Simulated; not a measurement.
Single-point calculation, with input and output: SnO2

The run: single-point calculation of SnO2 (P4₂/mnm, 6 atoms in the cell). Method and program: DFT PBE, scalar-relativistic, plane waves, PAW, no spin polarisation.

The structure derives from a Materials Project entry.

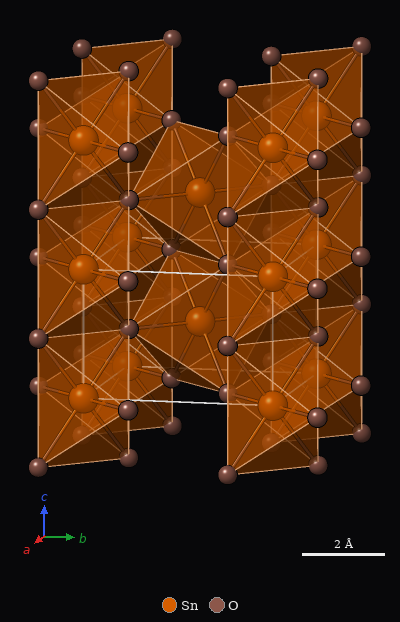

Figure 1. The structure (polyhedral view of the cell of the calculation, repeated 1 × 1 × 2, seen slightly off an axis; polyhedra are completed across the faces of the cell).

Input:
```yaml
crystal:
  lattice:
    - [4.764818045, 0.0, 0.0]
    - [0.0, 4.764818045, 0.0]
    - [0.0, 0.0, 3.20749977]
  atoms:
    - { symbol: Sn, position: [0.5, 0.5, 0.5] }
    - { symbol: Sn, position: [0.0, 0.0, 0.0] }
    - { symbol: O, position: [0.1940277, 0.8059723, 0.5] }
    - { symbol: O, position: [0.8059723, 0.1940277, 0.5] }
    - { symbol: O, position: [0.3059723, 0.3059723, 0.0] }
    - { symbol: O, position: [0.6940277, 0.6940277, 0.0] }
basis:
  ecutwfc: 420
kpoints:
  mp_grid: { grid: [4, 4, 6] }
hamiltonian:
  xc: pbe
scf:
  occupations: { method: gaussian, width: 0.1 }
output:
  forces: true
  stress: true
  eigenvalues: true
```

Hardware: 8 threads of Arm Neoverse V2, 24 GiB of memory available, shared host.

Launch command:
```bash
dft run input.yaml --threads 8 --pin off --max-ram 16384MiB --backend cpu --events-out ev --progress --plain --runs-dir out
```

What the program printed:
```
Engine: dft, aarch64-unknown-linux-gnu
Pseudopotentials: kind: paw
Pseudopotential: Sn, paw, valence charge 14, recommended cutoff 420 eV (normal), Sn.paw
Pseudopotential: O, paw, valence charge 6, recommended cutoff 420 eV (normal), O.paw
Functional definition: PBE
  parameter kappa = 0.804
  parameter beta = 0.06672455060314922
  exchange = pbe_x(kappa = kappa, mu = beta*pi^2/3)
  correlation = pbe_c(beta = beta)
Crystal: 6 atoms, lattice volume = 72.821 Å³
Basis set: ecut = 420 eV, 1435 PW (Γ), exchange–correlation on 64×64×48 points (8 copies of the dense FFT grid, shifted against one another)
Bands: 32, of which v1, the nominal top of the filled ones, is band 26 counted from 1 (25 counted from 0)
Symmetry: 16 space group operations
Space group: P42/mnm (ITA 136), of the structure as read, at distance tolerance 4.2e-5 Å
k-points: 24 of 96
Non-local potential: Sn, projectors of the file, l = 0: 2, l = 1: 2, l = 2: 2, l = 3: 2
Non-local potential: O, projectors of the file, l = 0: 2, l = 1: 2, l = 2: 1
PAW form: soft (Blöchl's): semilocal exchange-correlation on the pseudo side does not see the compensation charge
PAW one-centre angular grid: Sn, 590 points (default); XC on 64 Gauss nodes
PAW one-centre angular grid: O, 110 points (default); XC on 64 Gauss nodes
Initial density: superposition of atomic densities (neutral atoms: chi_scale 0, normalization atom), corrected by the library's trained network
Initial wavefunctions: pseudopotential atomic-orbital guess
Functional: x = pbe(κ = 0.804, μ = 0.2195149727645171), c = pbe(β = 0.06672455060314922)
SCF iter   1: F=—  HF=-14317.912639 eV  |F-HF|=—  |Δ(HF+E_count)|=         —  Δρ=1.11e-3  dr2=3.28e-4  ethr=1.77e-3  ⟨swp⟩=5.7  Hψ=3325  notcnv=0  defer=2
preconditioner: auto → Resta (q_TF=auto, 2.579 Å⁻¹)  ε∞=3.6  [insulator: Δε(μ)=1.049 eV  Ē_g=19.588 eV  σ=0.100 eV  W_gap=1.00  n_scr=18 (ndim 8)  ℏωp=31.4 eV  f_vac=0.030  D(μ)=0.00/eV (n_scr^D=0)  ε∞_Penn≈3.6]
SCF iter   2: F=—  HF=-14317.914670 eV  |F-HF|=—  |Δ(HF+E_count)|=   2.03e-3  Δρ=5.83e-4  dr2=8.44e-5  ethr=6.31e-7  ⟨swp⟩=2.6  Hψ=1611  notcnv=0  defer=2
SCF iter   3: F=—  HF=-14317.914936 eV  |F-HF|=—  |Δ(HF+E_count)|=   2.66e-4  Δρ=2.15e-4  dr2=2.20e-5  ethr=1.62e-7  ⟨swp⟩=2.8  Hψ=1284  notcnv=0
automatic band count: iteration 3 solves 31 bands in place of 32: the levels show a gap, and the empty bands left out lie too high to hold charge; the band table lists the bands solved (type scf.n_extra_bands for more)
SCF iter   4: F=—  HF=-14317.914960 eV  |F-HF|=—  |Δ(HF+E_count)|=   2.42e-5  Δρ=4.10e-5  dr2=7.48e-7  ethr=4.22e-8  ⟨swp⟩=2.0  Hψ=1014  notcnv=0
iter 5 did not close the SCF: its close was put off for the readings that it lacked (scf_convergence_deferred on its scf_iter line)
SCF iter   5: F=-14317.914962 eV  HF=-14317.914962 eV  |F-HF|=1.63e-7  |Δ(HF+E_count)|=   1.36e-6  Δρ=1.26e-5  dr2=6.66e-8  ethr=1.44e-9  ⟨swp⟩=2.0  Hψ=1291  notcnv=0
SCF iter   6: F=-14317.914962 eV  HF=-14317.914962 eV  |F-HF|=1.00e-8  |Δ(HF+E_count)|=   1.72e-7  Δρ=3.76e-6  dr2=5.78e-9  ethr=1.28e-10  ⟨swp⟩=5.6  Hψ=3348  notcnv=0
SCF 1 converged in 6 iterations: F = -14317.914962 eV  dr2 = 5.78e-9
  greatest PAW one-centre occupation: 0.996 electrons in one spin orbital (limit 2), on the Sn atom at site 0 (counted from 0), in its partial waves of l = 2
```

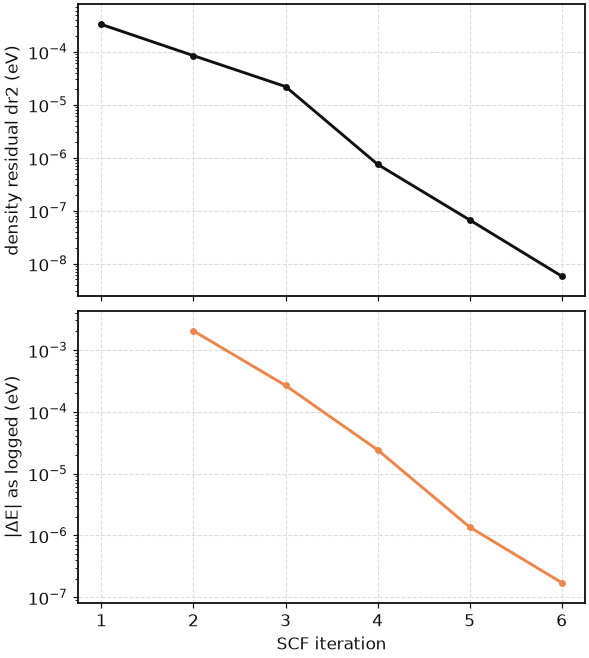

Figure 2. Convergence of the self-consistent field: density residual dr2 and size of the energy change against the SCF iteration. The residual falls at every step.

```
SCF converged after 6 iterations
Free energy (F): -14317.914962 eV
Harris-Foulkes:  -14317.914962 eV  (|F-HF|=1.00e-8)
Internal energy: -14317.914962 eV  (E = F + TS)
E sigma→0 (E₀):  -14317.914962 eV
Fermi energy:    9.789458 eV
--- Per-component energies (eV) ---
  E_band       = -128.115207
  E_kinetic    = 1082.635653
  E_local      = -2890.767220  (includes V_loc(G=0)·N_el)
  E_nonlocal   = 134.513347
  E_hartree    = 1499.863279
  E_xc         = -1054.318913
  E_vxc        = -563.179472  (∫ρ·V_xc dr)
  E_paw        = -8929.731975  (= ΣΔE_a)
  E_vpaw       = -891.055188  (= ΣTr[D̂ρ^β])
  E_aug_tail   = 0.009973  (compensation charges beyond the density's cutoff)
  E_ewald      = -4160.119106
  E_smearing   = -0.000000  (= −TS)
  E_closure    = -0.000000  (closes the sum)
  Σ components = -14317.914962   (vs F -14317.914962, Δ=0.00e0)
--- Forces (eV/Å), atoms counted from 1 ---
  atom   1  Sn     0.00000000     0.00000000     0.00000000
  atom   2  Sn     0.00000000    -0.00000000     0.00000000
  atom   3  O      0.01790066    -0.01790066     0.00000000
  atom   4  O     -0.01790066     0.01790066     0.00000000
  atom   5  O     -0.01790066    -0.01790066     0.00000000
  atom   6  O      0.01790066     0.01790066     0.00000000
  max |Σ_I F_I| component: 3.47e-18 eV/Å
--- Stress (GPa, compression-positive) ---
        6.386318       0.000000       0.000000
        0.000000       6.386318       0.000000
        0.000000       0.000000       7.517015
  P = ⅓ Tr σ = 6.7632 GPa (67.632 kbar)
--- Band table (eV; the first three rows and the last of 24) ---
  k-point 0: bands = ["-11.8280", "-11.0787", "-10.8425", "-10.8168", "-10.8168", "-10.7453", "-10.7000", "-10.6182", "-10.5880", "-10.5880", "-9.5808", "-7.7839", "-7.7839", "-6.0498", "1.1774", "5.2543", "5.2543", "5.3738", "6.2210", "7.2767", "7.3440", "8.0221", "8.0221", "8.5022", "8.5022", "9.2652", "10.3137", "15.2927", "15.5107", "15.5107", "19.6447"]
  k-point 1: bands = ["-11.7058", "-11.0464", "-11.0464", "-10.9464", "-10.7960", "-10.7649", "-10.6900", "-10.6192", "-10.6188", "-10.6188", "-9.4246", "-7.3985", "-7.3985", "-6.2547", "1.1743", "5.1747", "5.4954", "5.4954", "5.7473", "6.4004", "7.0930", "7.1367", "7.1367", "8.5148", "8.5148", "9.0421", "11.8189", "15.7618", "16.5793", "16.5793", "18.3754"]
  k-point 2: bands = ["-11.4166", "-11.4151", "-11.4151", "-10.9175", "-10.6851", "-10.6684", "-10.6684", "-10.6659", "-10.6623", "-10.6251", "-8.8609", "-6.9010", "-6.7018", "-6.7018", "1.3489", "3.6766", "5.0853", "5.6157", "5.6157", "6.2834", "6.2834", "6.3417", "6.9096", "8.2876", "8.2876", "8.4404", "13.8502", "16.0127", "18.0210", "18.5501", "18.5501"]
  k-point 23: bands = ["-11.5823", "-11.5823", "-11.1349", "-11.1349", "-10.6944", "-10.6944", "-10.6351", "-10.6351", "-10.5938", "-10.5938", "-7.7230", "-7.7230", "-6.4449", "-6.4449", "1.3662", "1.3662", "4.3352", "4.3352", "6.7190", "6.7190", "6.8728", "6.8728", "8.3258", "8.3258", "8.4514", "8.4514", "13.9513", "13.9513", "18.1036", "18.1036", "20.1434"]
```

Results in brief:

- outcome: converged
- space group (tolerance 0.01 Å): P4₂/mnm (136)
- electrons treated: 52
- free energy: −14317.9150 eV
- Fermi energy: 9.789 eV
- gap on the k-point mesh: 1.05 eV
- pressure: 6.76 GPa
- largest force (length of the vector): 0.025 eV/Å
- wall time: 0.95 s (CPU time 3.1 s)
- peak memory: 0.43 GiB

The cell is under a pressure of 6.8 GPa at this level, so it is not at its equilibrium volume.
